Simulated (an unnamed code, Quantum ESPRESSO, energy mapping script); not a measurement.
# MnS (Browneite): J from the energies of magnetic orders, part 3 of 3

How strongly do the moments of MnS (Browneite) couple under PBE+U (4 eV), QE, GBRV? The plan is to run several orders and fit a Heisenberg model.

PBE with U = 4 eV on Mn d, ortho-atomic projectors; plane waves, U on orthogonalised atomic orbitals unless named otherwise, collinear spin, no spin–orbit coupling.

So far. Step 8 (Order 6: uncompensated ++−, cell C of 6 atoms): The run ends ferrimagnetic, 88.63 meV a magnetic atom below the parallel order of its cell. Step 9 (Order 7: parallel, cell D of 6 atoms): The run ends ferromagnetic. For each magnetic atom its energy differs from the parallel run of the first cell by -0.96 meV, an error that one common reference would have brought in.

### 10. Uncompensated ++− start in cell D (6 atoms)

Level of this step: PBE with U = 4 eV on Mn d, ortho-atomic projectors, GBRV potentials (Quantum ESPRESSO).

This order reverses 4 of the 12 neighbours at 3.96 Å, 4 of the 6 neighbours at 5.60 Å and 12 of the 24 neighbours at 6.86 Å, counted for an average magnetic atom.

The input, pw.in:

```
&control
  calculation = 'scf'
  prefix = 'pw'
  outdir = './tmp/'
  pseudo_dir = './pseudo/'
  verbosity = 'low'
/
&system
  ibrav = 0
  nat = 6
  ntyp = 3
  ecutwfc = 45
  ecutrho = 360
  nbnd = 49
  occupations = 'smearing'
  smearing = 'fd'
  degauss = 0.00367493
  nspin = 2
  starting_magnetization(1) = 0.3000
  starting_magnetization(2) = -0.3000
/
&electrons
  conv_thr = 1.5e-08
  electron_maxstep = 120
  mixing_beta = 0.3
  mixing_mode = 'plain'
/
ATOMIC_SPECIES
  Mn1 54.9380 Mn.upf
  Mn2 54.9380 Mn.upf
  S 32.0600 S.upf
CELL_PARAMETERS angstrom
  0.00000000 2.80000000 2.80000000
  -2.80000000 0.00000000 -2.80000000
  -5.60000000 -5.60000000 5.60000000
ATOMIC_POSITIONS crystal
  Mn1 0.00000000 0.00000000 0.00000000
  Mn1 0.33333333 0.66666667 0.66666667
  Mn2 0.66666667 0.33333333 0.33333333
  S 0.33333333 0.66666667 0.91666667
  S 0.66666667 0.33333333 0.58333333
  S 0.00000000 0.00000000 0.25000000
K_POINTS automatic
  6 6 3 0 0 0
HUBBARD {ortho-atomic}
U Mn1-3d 4
U Mn2-3d 4
```

Started as:

```sh
OMP_NUM_THREADS=1 mpirun -n 4 pw.x -nk 4 -in pw.in > pw.out
```

The log of the run:

```text
[banner, memory and clock lines left out]
Program PWSCF v.7.5 starts
[...]
unit-cell volume          =     888.8366 (a.u.)^3
     number of atoms/cell      =            6
[...]
number of electrons       =        63.00
     number of Kohn-Sham states=           49
     kinetic-energy cutoff     =      45.0000  Ry
     charge density cutoff     =     360.0000  Ry
[...]
The total energy is F=E-TS. E is the sum of the following terms:
     one-electron contribution =    -473.31708875 Ry
     hartree contribution      =     252.98986307 Ry
     xc contribution           =    -105.64946783 Ry
     ewald contribution        =    -380.15641294 Ry
     Hubbard energy            =       0.13815657 Ry
     total magnetization       =     5.00 Bohr mag/cell
     absolute magnetization    =    14.70 Bohr mag/cell
     convergence has been achieved in  11 iterations
[key lines of the parts left out:]
!    total energy              =    -705.99494987 Ry
the Fermi energy is     7.7770 ev
```

The run ends ferrimagnetic, 54.49 meV a magnetic atom below the parallel order of its cell.

### 11. The fit

Each energy difference is a sum of couplings weighted by the pairs that the order reverses. A few near shells are fitted to the differences by least squares. Energies are those extrapolated to zero occupation width, not the free energies F.

The orders that converged (zero: parallel moments in the same cell):

```
                      order  atoms  energy (meV a magnetic atom)  moments (μB)  moments kept as typed  opposed neighbours at 3.96, 5.60, 6.86 Å
         parallel in cell A      4                          0.00          4.36                    yes                                   0, 0, 0
   compensated +− in cell A      4                       -104.08          4.29                    yes                                  8, 0, 16
         parallel in cell B      4                          0.00          4.36                    yes                                   0, 0, 0
   compensated +− in cell B      4                        -80.04          4.31                    yes                                  6, 6, 12
         parallel in cell C      6                          0.00          4.36                    yes                                   0, 0, 0
uncompensated ++− in cell C      6                        -88.63  4.27 to 4.32                    yes                             6.67, 2.67, 8
         parallel in cell D      6                          0.00          4.36                    yes                                   0, 0, 0
uncompensated ++− in cell D      6                        -54.49  4.31 to 4.34                    yes                                  4, 4, 12
```

Couplings from the energies, with E = −Σ J e·e over ordered pairs:

```
 pair  distance (Å)  neighbours  J (meV)
Mn–Mn          3.96          12    -6.53
Mn–Mn          5.60           6   -0.207
Mn–Mn          6.86          24  0.00435
```

Adding the shell at 7.92 Å gives -6.4, -0.16, -0.037 and -0.11 meV and a mean-field temperature of 197 K, an exact solve that tests nothing.

In mean field these couplings order at 199 K, and give a Curie–Weiss temperature of -615 K.

### 12. Ordering temperature by Monte Carlo

Mean field ignores fluctuations and overstates the ordering temperature, so the model is also sampled. The heat capacity peaks where order sets in.

Classical unit spins with these couplings on 8×8×4 copies of a cell that holds the lowest order (512 spins), heat-bath sweeps, cooled from random directions, 1009 sweeps to settle and 3027 measured at each temperature, averaged over 4 runs.

| T (K) | order along the lowest pattern | net moment | heat capacity (k_B a spin) |
| --- | --- | --- | --- |
| 23.9 | 0.05 | 0.01 | 1.01 |
| 40.9 | 0.06 | 0.01 | 1.07 |
| 66.3 | 0.09 | 0.01 | 3.33 |
| 83.3 | 0.10 | 0.01 | 1.02 |
| 100 | 0.08 | 0.01 | 0.87 |
| 126 | 0.07 | 0.02 | 0.65 |
| 143 | 0.07 | 0.02 | 0.56 |
| 160 | 0.07 | 0.02 | 0.47 |
| 177 | 0.06 | 0.02 | 0.43 |
| 202 | 0.06 | 0.02 | 0.35 |
| 219 | 0.06 | 0.02 | 0.33 |

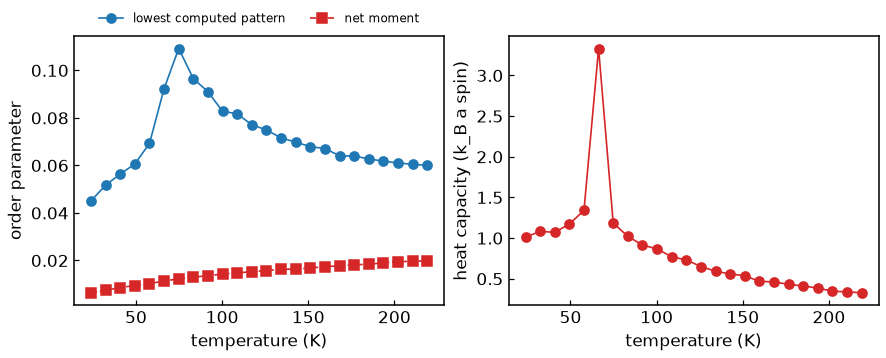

Order parameter and heat capacity against temperature.

The smoothed heat capacity peaks at 65.9 K. The order column follows one pattern alone; equivalent domains or another pattern share the rest.

### 13. Summary of results

- lowest order tried: compensated +− in cell A
- largest fitted value, Mn–Mn at 3.96 Å: -6.53 meV
- ordering temperature, mean field: 199 K
- heat-capacity peak, Monte Carlo: 65.9 K

**Reading.** Of the orders tried, MnS (Browneite) prefers the order “compensated +− in cell A” under PBE+U (4 eV), QE, GBRV, with 8 of 12 neighbours at 3.96 Å, 0 of 6 neighbours at 5.60 Å and 16 of 24 neighbours at 6.86 Å opposed, and the heat capacity of the fitted model peaks near 66 K (Monte Carlo, classical spins). The model's best pattern is not among the orders that were run. The largest fitted coupling is the Mn–Mn pair at 3.96 Å, antiferromagnetic at -6.5 meV, across a ligand at about 109°. The orders also reverse pairs at 7.92 Å, which are not fitted, so the fitted values hold their part too. With 4 differences for 3 couplings the fit misses by 0.70 meV at most, a small part of the spread. In the fitted orders moments change by up to 2.2 % against the parallel run of the same cell, so their size stays put. Monte Carlo puts the peak at 0.33 of the mean-field temperature, low enough to point to frustration or weakly coupled layers or chains. In tests on simple cubic and body-centred models such peaks lay 5 to 6 % under the bulk value. On cooling, the order along the one computed pattern stays at or under 0.11: the model settles in an equivalent domain, a degenerate mixture or another order. The Curie–Weiss temperature is 9.3 times the peak temperature in size, a mark of frustration. The parallel order holds 5 μB a magnetic atom, spin 2.5; the common factor (S+1)/S would raise the classical 65.9 K to 92.3 K, a correction that often overshoots.

1 further run of the session is left out of this account and of its counts and ranges: runs hit by known faults of a program or its files, repeats, responses too ill-conditioned to give a U, cells squeezed past sense, harmless faults, or fits whose shells could not be counted again from the structure.

[Logs and program files are shortened in this print: banners, set-up blocks, solver, clock and traceback lines can be left out without a mark of their own.]

[Logs are printed without paths, hosts, clocks, repeated set-up lines and the standing remarks that a program may print on its own settings, such as how far it seeks lower states.]

[Hosts, paths, dates, database ids (printed as entryN), source tags and the programs' standing remarks are cut or masked in the printed files.]

[Where a cell is said to come from a database of computed structures, the database is the Materials Project.]
